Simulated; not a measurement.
# The vacancy V_O in SrO (Fm-3m) at charge −1

Wanted: the geometry of V_O at charge −1 in SrO (Fm-3m), and the states that it brings. We take a cell of 36 host atoms with 1 O taken out.

Calculated with an electronic-structure code; plane-wave PAW DFT, r2SCAN; relaxation and single points of a defect supercell at fixed charge in a uniform background.

**1. Starting point**

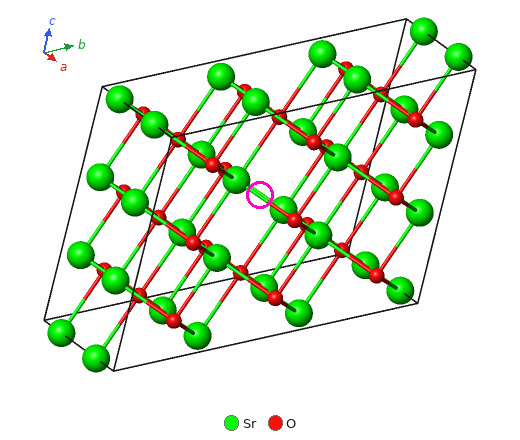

The cell as given, slightly off an axis (strontium green, oxygen red). A ring marks the centre wherever it is empty. Some periodic images of atoms are drawn too.

The cell holds 35 atoms: 18 Sr and 17 O. Cell: a = 7.298 Å, b = 10.947 Å, c = 10.947 Å, α = 60.0°, β = 60.0°, γ = 60.0°. It derives from SrO (space group Fm-3m). Nearest the centre at fractional (0.500, 0.333, 0.667): Sr9 at 2.58 Å, Sr23 at 2.58 Å, Sr11 at 2.58 Å, Sr5 at 2.58 Å, Sr21 at 2.58 Å, Sr27 at 2.58 Å, O20 at 3.65 Å, O6 at 3.65 Å. The cell carries charge −1.

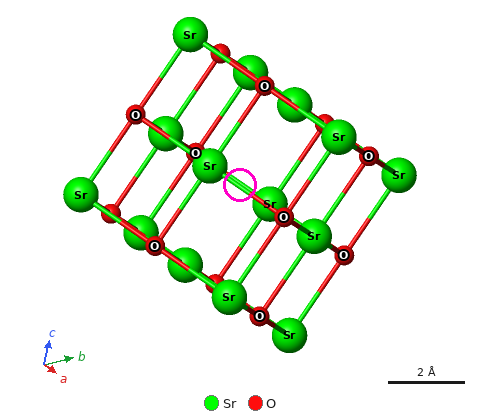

The atoms within 5 Å of the centre. A ring marks the centre wherever it is empty.

As a file:

```xyz
35
Lattice="0.0000 5.1603 5.1603 7.7404 0.0000 7.7404 7.7404 7.7404 0.0000" Properties=species:S:1:pos:R:3 pbc="T T T"
Sr    2.5801    2.5801    2.5801
O     0.0000    0.0000    0.0000
Sr    5.1603    5.1603    2.5801
O     2.5801    2.5801    0.0000
Sr    7.7404    7.7404    2.5801
O     5.1603    5.1603    0.0000
Sr    5.1603    2.5801    5.1603
O     2.5801    0.0000    2.5801
Sr    7.7404    5.1603    5.1603
O     5.1603    2.5801    2.5801
Sr   10.3205    7.7404    5.1603
O     7.7404    5.1603    2.5801
Sr    7.7404    2.5801    7.7404
O     5.1603    0.0000    5.1603
Sr   10.3205    5.1603    7.7404
O     7.7404    2.5801    5.1603
Sr   12.9007    7.7404    7.7404
O    10.3205    5.1603    5.1603
Sr    2.5801    5.1603    5.1603
O     0.0000    2.5801    2.5801
Sr    5.1603    7.7404    5.1603
O     2.5801    5.1603    2.5801
Sr    7.7404   10.3205    5.1603
O     5.1603    7.7404    2.5801
Sr    5.1603    5.1603    7.7404
O     2.5801    2.5801    5.1603
Sr    7.7404    7.7404    7.7404
O     5.1603    5.1603    5.1603
Sr   10.3205   10.3205    7.7404
Sr    7.7404    5.1603   10.3205
O     5.1603    2.5801    7.7404
Sr   10.3205    7.7404   10.3205
O     7.7404    5.1603    7.7404
Sr   12.9007   10.3205   10.3205
O    10.3205    7.7404    7.7404
```

The host's dielectric constants go in as inputs: 3.86 for the electrons alone, 21.43 with the ions, computed on the host (DFPT, PBEsol, on the r2SCAN cell), and a cell off the functional's own equilibrium shifts the ionic part.

The cell's shortest repeat is 7.3 Å.

The run is spin-polarised, with the moment locked to 1 μB.

**2. Relaxing the atoms, r2SCAN**

Random displacements of about 0.05 Å break the site symmetry at the start, so that the relaxation can reach a distorted minimum if there is one. Forces are taken at one point at (¼, ¼, ¼). The cell holds 1 electron more than the neutral one, with a uniform background that keeps it neutral on the whole. The electron count is odd, so at least one spin is unpaired; this run locks the moment at 1 μB.

File qm1_M1.relax/input.yaml:

```yaml
crystal:
  lattice:
    - [0.0, 2.58013597, 2.58013597]
    - [2.58013597, 0.0, 2.58013597]
    - [2.58013597, 2.58013597, 0.0]
  atoms:
    - { symbol: Sr, position: [0.5, 0.5, 0.5] }
    - { symbol: O, position: [0.0, 0.0, 0.0] }
  supercell: [2, 3, 3]
  defects: [{ vacancy: 29 }]
total_charge: -1
basis:
  ecutwfc: 500
  xc_grid: 2
hamiltonian:
  xc: r2scan
  pseudopotentials: { kind: paw, paw: { folder: soft_1 } }
kpoints:
  mp_grid: { grid: [1, 1, 1], shift: [0.25, 0.25, 0.25] }
magnetization:
  spin_polarized: true
  initial_magnetization: 1
  spin_locking: { lock_magnetization: hard }
scf:
  occupations: { method: fixed }
  max_iter: 60
output:
  forces: true
  charged_corrections: { epsilon: 3.86, static_epsilon: 21.43 }
relax:
  f_tol: 0.02
  max_steps: 80
  random_displacement: { amplitude: 0.05, seed: 5267 }
checkpoint:
  write: "../qm1_M1.relax.run"
  compress: false
  write_wavefunctions: true
  write_every: 100000
```

The run is started by

```console
dft run input.yaml --threads 4 --pin off --max-ram 7536MiB --backend cpu --events-out ev --progress --plain --runs-dir out
```

Numbers of over 12 decimals in the logs are rounded to 6 here.

The program printed:

```text
[... repeated set-up lines and file paths are left out, and long positions are rounded to six places ...]
Warning: This run holds its total moment fixed (magnetization.spin_locking.lock_magnetization: hard) and mixes its density by anderson or broyden (scf.mixing.algorithm, typed or taken by auto). [...]
Engine: dft, aarch64-unknown-linux-gnu
Pseudopotentials: kind: paw
Pseudopotential: Sr, paw, valence charge 10, recommended cutoff 500 eV (meta_gga), soft_1/Sr.paw
Pseudopotential: O, paw, valence charge 6, recommended cutoff 500 eV (meta_gga), soft_1/O.paw
Functional definition: r2SCAN
  parameter k0 = 0.174
  parameter k1 = 0.065
  parameter a1 = 4.9479
  exchange = r2scan_x(k0 = k0, k1 = k1, a1 = a1)
  correlation = r2scan_c
Crystal: 35 atoms, lattice volume = 618.344 Å³
Basis set: ecut = 500 eV, 15681 PW (Γ), exchange–correlation on 108×160×160 points (8 copies of the dense FFT grid, shifted against one another)
Bands: 177, of which v1, the nominal top of the filled ones, is band 142 counted from 1 (141 counted from 0)
Symmetry: 1 space group operations
k-points: 1
Non-local potential: Sr, projectors of the file, l = 0: 3, l = 1: 2, l = 2: 2
Non-local potential: O, projectors of the file, l = 0: 2, l = 1: 2, l = 2: 1
PAW form: soft (Blöchl's): semilocal exchange-correlation on the pseudo side does not see the compensation charge
PAW frozen core: Sr, regenerated for the run's functional (the file was generated under x = pbe(κ = 0.804, μ = 0.219515), c = pbe(β = 0.066725))
PAW frozen core: O, regenerated for the run's functional (the file was generated under x = pbe(κ = 0.804, μ = 0.219515), c = pbe(β = 0.066725))
PAW one-centre angular grid: Sr, 302 points (default); XC on 160 Gauss nodes
PAW one-centre angular grid: O, 302 points (default); XC on 160 Gauss nodes
Initial density: superposition of atomic densities (chi_scale 0.1, normalization cell, long waves kept (reshape's long-wave potential 0.34 eV rms))
Starting moments: Σ|m| = 1 μB on 35 of 35 sites
Initial wavefunctions: pseudopotential atomic-orbital guess
Functional: x = r2scan, c = r2scan; τ floored in thin density (d = 2e-4 eV/Å³)
SCF iter   1: F=—  HF=-73706.134706 eV  |F-HF|=—  |Δ(HF+E_count)|=         —  Δρ=4.48e-2 (↑4.48e-2 ↓4.34e-2)  dr2=4.73e1  dr2_τ=3.62e-1  dr2_m=2.45e-2  M=1.000 μB ∫|m|=1.019 μB  β_m=1.20  ethr=3.10e-3  ⟨swp⟩=7.0  Hψ=1690  notcnv=0  defer=58
preconditioner: auto → Resta (q_TF=auto, 2.395 Å⁻¹)  ε∞=3.3  [insulator: Δε(μ)=0.213 eV  Ē_g=15.502 eV  n_scr=132 (ndim 8)  ℏωp=23.5 eV  f_vac=0.000  ε∞_Penn≈3.3]
spin=Collinear: Resta preconditioning applied to the charge; magnetization (m = ρ↑ − ρ↓) channel mixes plain (no charge-response kernel on spin).
SCF iter   2: F=—  HF=-73701.074299 eV  |F-HF|=—  |Δ(HF+E_count)|=    5.06e0  Δρ=1.48e-2 (↑1.48e-2 ↓1.48e-2)  dr2=7.66e0  dr2_τ=1.71e-1  dr2_m=1.79e-3  M=1.000 μB ∫|m|=1.101 μB  β_m=1.20  ethr=3.10e-3  ⟨swp⟩=4.5  Hψ=769  notcnv=0  defer=62  κ⁻¹=1.0e0(r=1)
SCF iter   3: F=—  HF=-73701.129930 eV  |F-HF|=—  |Δ(HF+E_count)|=   5.56e-2  Δρ=9.58e-3 (↑9.53e-3 ↓9.58e-3)  dr2=3.32e0  dr2_τ=2.18e-2  dr2_m=4.25e-4  M=1.000 μB ∫|m|=1.131 μB  β_m=1.20  ethr=2.71e-3  ⟨swp⟩=3.0  Hψ=401  notcnv=0  defer=62  κ⁻¹=2.8e-2(r=2)
SCF iter   4: F=—  HF=-73702.018079 eV  |F-HF|=—  |Δ(HF+E_count)|=   8.88e-1  Δρ=4.17e-3 (↑4.17e-3 ↓3.98e-3)  dr2=5.29e-1  dr2_τ=3.71e-3  dr2_m=3.49e-3  M=1.000 μB ∫|m|=1.171 μB  β_m=1.20  ethr=1.17e-3  ⟨swp⟩=4.0  Hψ=661  notcnv=0  defer=66  κ⁻¹=7.1e-3(r=3)
SCF iter   5: F=—  HF=-73702.116892 eV  |F-HF|=—  |Δ(HF+E_count)|=   9.88e-2  Δρ=2.83e-3 (↑2.83e-3 ↓2.64e-3)  dr2=2.91e-1  dr2_τ=1.67e-3  dr2_m=6.96e-4  M=1.000 μB ∫|m|=1.172 μB  β_m=1.20  ethr=1.87e-4  ⟨swp⟩=3.0  Hψ=391  notcnv=0  defer=67  κ⁻¹=7.6e-4(r=4)
SCF iter   6: F=—  HF=-73702.120158 eV  |F-HF|=—  |Δ(HF+E_count)|=   3.27e-3  Δρ=1.33e-3 (↑1.12e-3 ↓1.33e-3)  dr2=3.33e-2  dr2_τ=6.33e-4  dr2_m=1.78e-3  M=1.000 μB ∫|m|=1.164 μB  β_m=1.20  ethr=1.03e-4  ⟨swp⟩=5.5  Hψ=538  notcnv=0  defer=67  κ⁻¹=3.4e-4(r=5)
SCF iter   7: F=—  HF=-73702.145454 eV  |F-HF|=—  |Δ(HF+E_count)|=   2.53e-2  Δρ=6.42e-4 (↑6.42e-4 ↓6.33e-4)  dr2=1.70e-2  dr2_τ=1.21e-4  dr2_m=3.89e-4  M=1.000 μB ∫|m|=1.153 μB  β_m=1.20  ethr=1.18e-5  ⟨swp⟩=4.5  Hψ=615  notcnv=0  defer=67  κ⁻¹=1.0e-4(r=6)
SCF iter   8: F=—  HF=-73702.146664 eV  |F-HF|=—  |Δ(HF+E_count)|=   1.21e-3  Δρ=4.55e-4 (↑4.34e-4 ↓4.55e-4)  dr2=4.99e-3  dr2_τ=5.83e-5  dr2_m=5.85e-5  M=1.000 μB ∫|m|=1.154 μB  β_m=1.20  ethr=6.00e-6  ⟨swp⟩=4.5  Hψ=525  notcnv=0  defer=67  κ⁻¹=4.8e-5(r=7)
SCF iter   9: F=—  HF=-73702.149608 eV  |F-HF|=—  |Δ(HF+E_count)|=   2.94e-3  Δρ=1.76e-4 (↑1.76e-4 ↓1.55e-4)  dr2=6.66e-4  dr2_τ=9.03e-6  dr2_m=1.99e-5  M=1.000 μB ∫|m|=1.154 μB  β_m=1.20  ethr=1.76e-6  ⟨swp⟩=4.0  Hψ=555  notcnv=0  defer=67  κ⁻¹=7.9e-6(r=8)
SCF iter  10: F=—  HF=-73702.150009 eV  |F-HF|=—  |Δ(HF+E_count)|=   4.01e-4  Δρ=9.02e-5 (↑9.02e-5 ↓7.70e-5)  dr2=1.93e-4  dr2_τ=2.21e-6  dr2_m=3.04e-6  M=1.000 μB ∫|m|=1.152 μB  β_m=1.20  ethr=2.35e-7  ⟨swp⟩=3.0  Hψ=543  notcnv=0  defer=67  κ⁻¹=1.8e-5(r=8)
SCF iter  11: F=—  HF=-73702.150077 eV  |F-HF|=—  |Δ(HF+E_count)|=   6.86e-5  Δρ=4.68e-5 (↑4.68e-5 ↓4.17e-5)  dr2=4.33e-5  dr2_τ=6.04e-7  dr2_m=1.11e-6  M=1.000 μB ∫|m|=1.151 μB  β_m=1.20  ethr=6.81e-8  ⟨swp⟩=3.0  Hψ=513  notcnv=0  defer=67  κ⁻¹=8.7e-6(r=8)
SCF iter  12: F=—  HF=-73702.150095 eV  |F-HF|=—  |Δ(HF+E_count)|=   1.73e-5  Δρ=2.13e-5 (↑2.13e-5 ↓1.85e-5)  dr2=9.44e-6  dr2_τ=1.07e-7  dr2_m=1.57e-7  M=1.000 μB ∫|m|=1.150 μB  β_m=1.20  ethr=3.53e-9  ⟨swp⟩=3.0  Hψ=1320  notcnv=0  κ⁻¹=1.1e-5(r=8)
SCF iter  13: F=—  HF=-73702.150097 eV  |F-HF|=—  |Δ(HF+E_count)|=   2.12e-6  Δρ=1.25e-5 (↑1.25e-5 ↓1.04e-5)  dr2=3.89e-6  dr2_τ=3.54e-8  dr2_m=8.03e-8  M=1.000 μB ∫|m|=1.150 μB  β_m=1.20  ethr=3.34e-9  ⟨swp⟩=4.5  Hψ=933  notcnv=0  κ⁻¹=4.2e-6(r=8)
SCF iter  14: F=-73702.150098 eV  HF=-73702.150098 eV  |F-HF|=1.24e-7  |Δ(HF+E_count)|=   1.31e-6  Δρ=3.86e-6 (↑3.68e-6 ↓3.86e-6)  dr2=2.95e-7  dr2_τ=4.31e-9  dr2_m=1.46e-8  M=1.000 μB ∫|m|=1.150 μB  ethr=1.37e-9  ⟨swp⟩=5.5  Hψ=935  notcnv=0
SCF 1 converged in 14 iterations: F = -73702.150098 eV  dr2 = 2.95e-7
  greatest PAW one-centre occupation: 0.989 electrons in one spin orbital (limit 2), on the Sr atom at site 22 (counted from 0), in its partial waves of l = 0
relax step   1: F+E_penalty+E_count = -73702.15009800 eV  Δ(F+E_penalty+E_count) = +0.000e0 eV  max|allowed force component| = 1.152e0 eV/Å  Δτ_max = 0.0000 Å  (14 SCF iters, dr2 threshold 1.00e-5 eV, accepted)
[... the SCF cycles and remarks between the steps are left out from here to the last step ...]
[...]
iter 1 solved again at ethr=2.07e-12 eV; its pass at ethr=3.10e-3 eV (dr2=5.85e-9 eV) is discarded
SCF iter   1: F=—  HF=-73702.651849 eV  |F-HF|=—  |Δ(HF+E_count)|=         —  Δρ=6.50e-7 (↑6.50e-7 ↓6.38e-7)  dr2=5.76e-9  dr2_τ=1.48e-10  dr2_m=6.14e-11  M=1.000 μB ∫|m|=1.159 μB  β_m=1.20  ethr=2.07e-12  ⟨swp⟩=2.0  Hψ=1214  notcnv=0
SCF iter   2: F=-73702.651849 eV  HF=-73702.651849 eV  |F-HF|=9.75e-10  |Δ(HF+E_count)|=   1.41e-9  Δρ=4.70e-7 (↑4.70e-7 ↓4.68e-7)  dr2=3.42e-9  dr2_τ=7.08e-11  dr2_m=4.81e-12  M=1.000 μB ∫|m|=1.159 μB  ethr=2.04e-12  ⟨swp⟩=3.0  Hψ=611  notcnv=0
SCF 6 converged in 2 iterations: F = -73702.651849 eV  dr2 = 3.42e-9
NSCF: frozen V_eff on 1 k-points
the band table was solved once a step of the walk had ended and its energy, with any forces and stress, was formed, with the checks that follow a solve (1420 applications of the Hamiltonian). They found nothing against the state; [...]
SCF converged after 2 iterations
Stability not checked: this state was not tested for a lower state beside it, because the mixer in use, unlike msr1, does not test its closes by its own steps (another_mixer; see scf.mixing.algorithm and scf.lower_state_search)
Magnetization: 1.0000 μB (142.0000 up, 141.0000 down)
Absolute magnetization: 1.1533 μB (∫|ρ↑−ρ↓|, with the PAW one-centre terms)
Spin contamination: 0.0027 ħ² per cell (⟨S²⟩ above its minimum at these occupations)
Per-site moments (μB) at R_I (Å): [(0.011233, 1.057045), (-0.00195468, 1.042540), (0.011806, 1.053686), [... 32 left out ...]
Free energy (F): -73702.651849 eV
Harris-Foulkes:  -73702.651849 eV  (|F-HF|=9.75e-10)
Internal energy: -73702.651849 eV  (E = F + TS)
E sigma→0 (E₀):  -73702.651849 eV
Fermi energy:    11.785884 (↑ 11.785884, ↓ 10.502998) eV
--- Per-component energies (eV) ---
  E_band       = -1315.484747
  E_kinetic    = 7149.527250
  E_local      = -16120.671586  (includes V_loc(G=0)·N_el)
  E_nonlocal   = 5067.208717
  E_hartree    = 4361.910148
  E_xc         = -4221.734559
  E_vxc        = -4871.919308  (∫ρ·V_xc dr)
  E_paw        = -51609.926190  (= ΣΔE_a)
  E_vpaw       = -1541.309261  (= ΣTr[D̂ρ^β])
  E_aug_tail   = 0.004744  (compensation charges beyond the density's cutoff)
  E_vtau       = 277.854006  (kinetic-family band-sum trace: ∫τ·v_τ [+ j·A + Jᵃ·Aᵃ] dr)
  E_ewald      = -18325.798723
  E_core_change = -3.171651  (= ΣΔE_core)
  E_smearing   = -0.000000  (= −TS)
  E_closure    = 0.000000  (closes the sum)
  E_deformation_potential = -18.421960  (in the stress; not in F)
  Σ components = -73702.651849   (vs F -73702.651849, Δ=0.00e0)
--- Forces (eV/Å), atoms counted from 1 ---
  atom   1  Sr     0.00263394     0.00133537    -0.00218692
  atom   2  O     -0.00035889     0.00015314    -0.00018988
  atom   3  Sr    -0.00271510     0.00125819     0.00104042
  atom   4  O      0.00028242     0.00064041     0.00105679
  atom   5  Sr     0.00033000     0.00070770    -0.00007847
  atom   6  O      0.00061235     0.00056878    -0.00101353
  atom   7  Sr     0.00059419    -0.00058125    -0.00011361
  atom   8  O     -0.00074437     0.00167659    -0.00136303
  atom   9  Sr     0.00003147     0.00124265    -0.00027584
  atom  10  O      0.00136470    -0.00017510     0.00076618
  atom  11  Sr     0.00177386    -0.00134035    -0.00132094
  atom  12  O     -0.00060713     0.00036567    -0.00092593
  atom  13  Sr     0.00002085     0.00171285     0.00061918
  atom  14  O     -0.00018269     0.00022853    -0.00094879
  atom  15  Sr     0.00413266    -0.00198361     0.00118491
  atom  16  O     -0.00056204     0.00015210    -0.00188467
  atom  17  Sr    -0.00198833    -0.00055668     0.00061703
  atom  18  O     -0.00082329    -0.00038471     0.00201597
  atom  19  Sr     0.00170733     0.00049527     0.00188230
  atom  20  O     -0.00086609     0.00046745    -0.00175245
  atom  21  Sr    -0.00260854     0.00062756     0.00070332
  atom  22  O     -0.00193103     0.00045839    -0.00166781
  atom  23  Sr     0.00162142    -0.00018358    -0.00051685
  atom  24  O      0.00069171     0.00087946    -0.00122938
  atom  25  Sr    -0.00297476    -0.00144793     0.00118263
  atom  26  O     -0.00163956    -0.00153336     0.00059299
  atom  27  Sr     0.00043349     0.00035963     0.00015502
  atom  28  O      0.00101240    -0.00035973     0.00055870
  atom  29  Sr     0.00208890    -0.00007549     0.00070781
  atom  30  Sr     0.00052078    -0.00208590    -0.00020023
  atom  31  O      0.00141635     0.00122650     0.00140281
  atom  32  Sr     0.00210450    -0.00057463    -0.00038415
  atom  33  O     -0.00041433    -0.00007268     0.00013398
  atom  34  Sr    -0.00312443     0.00022807    -0.00133470
  atom  35  O     -0.00007941    -0.00086844    -0.00135921
  max |Σ_I F_I| component: 4.13e-3 eV/Å
--- Charged-cell corrections in eV (Makov–Payne, q = -1.000 e, ε = 21.430) ---
  F (periodic)     = -73702.651849  (uncorrected; the corrections below are reported, never added to it)
  E_corr1          = +0.110590  (monopole, q²α_M/2εL)
  F Makov-Payne    = -73702.541259  (F + E_corr1; no measured alignment; for a localised charge, not one spread in a band: unchecked)
  no potential alignment in this run, which stands beside a crystal: run the host's input off dft write-host-input, and read the two finished runs by dft place-levels (neither reads a slab, a wire or a sheet, whose cell leaves a vacuum)
--- Band table (eV) ---
  k-point 0 ↑: bands = ["-25.9892", "-25.9396", "-25.9156", "-25.8966", [... 169 left out ...] "15.2173", "15.2953", "15.4986", "15.5301"]
  k-point 0 ↓: bands = ["-25.9726", "-25.9231", "-25.8988", "-25.8793", [... 169 left out ...] "15.2780", "15.3290", "15.5271", "15.5875"]
--- Relaxed structure (5 steps of the walk, 5 accepted, 0 SCFs on fresh bases) ---
  F+E_penalty+E_count = -73702.65184935 eV   max|allowed force component| = 4.081e-3 eV/Å
  atoms:
    - { symbol: Sr, position: [0.251978, 0.166804, 0.164407] }
    - { symbol: O, position: [-0.000168, -0.002216, 0.002028] }
    - { symbol: Sr, position: [0.246161, 0.168595, 0.501228] }
    - { symbol: O, position: [0.001723, -0.000891, 0.331775] }
    - { symbol: Sr, position: [0.242853, 0.162301, 0.837788] }
    - { symbol: O, position: [0.002528, -0.001603, 0.665986] }
    - { symbol: Sr, position: [0.251628, 0.500299, 0.164499] }
    - { symbol: O, position: [-0.002860, 0.333858, 0.001387] }
    - { symbol: Sr, position: [0.242848, 0.505179, 0.494914] }
    - { symbol: O, position: [0.002557, 0.333356, 0.331000] }
    - { symbol: Sr, position: [0.243481, 0.505229, 0.837873] }
    - { symbol: O, position: [-0.000140, 0.333631, 0.666197] }
    - { symbol: Sr, position: [0.250734, 0.833782, 0.166398] }
    - { symbol: O, position: [-0.002042, 0.668059, 0.000661] }
    - { symbol: Sr, position: [0.251998, 0.831764, 0.499433] }
    - { symbol: O, position: [-0.000138, 0.669384, 0.330434] }
    - { symbol: Sr, position: [0.251573, 0.831859, 0.832988] }
    - { symbol: O, position: [-0.002924, 0.668774, 0.666495] }
    - { symbol: Sr, position: [0.748092, 0.166794, 0.167964] }
    - { symbol: O, position: [0.499848, 0.000405, -0.000569] }
    - { symbol: Sr, position: [0.756205, 0.161938, 0.494575] }
    - { symbol: O, position: [0.498218, 0.000893, 0.333516] }
    - { symbol: Sr, position: [0.756850, 0.161977, 0.837507] }
    - { symbol: O, position: [0.499347, -0.001563, 0.667496] }
    - { symbol: Sr, position: [0.747696, 0.500385, 0.168024] }
    - { symbol: O, position: [0.500337, 0.332271, 0.001438] }
    - { symbol: Sr, position: [0.756815, 0.504870, 0.494634] }
    - { symbol: O, position: [0.499413, 0.334857, 0.331051] }
    - { symbol: Sr, position: [0.753448, 0.498574, 0.831245] }
    - { symbol: Sr, position: [0.748960, 0.833372, 0.166061] }
    - { symbol: O, position: [0.501375, 0.666294, -0.001043] }
    - { symbol: Sr, position: [0.748123, 0.835291, 0.499481] }
    - { symbol: O, position: [0.499830, 0.666821, 0.333007] }
    - { symbol: Sr, position: [0.747696, 0.835387, 0.833035] }
    - { symbol: O, position: [0.500336, 0.668745, 0.664925] }
```

The job ended after 3.6 min (4 threads of Arm Neoverse N1, shared host; peak memory 2 GiB).

[end of part 1 of 2]

[Logs are printed without paths, hosts, clocks, repeated set-up lines and the standing remarks that a program may print on its own settings, such as how far it seeks lower states.]

[Hosts, paths, dates, database ids (printed as entryN), source tags and the programs' standing remarks are cut or masked in the printed files.]

[A defect's name tells the site on which it was built; relaxed atoms can leave that site.]

[For some hosts the program warned that the k-mesh of the response run may be too coarse for force constants and the static dielectric constant; such warnings are not shown here.]
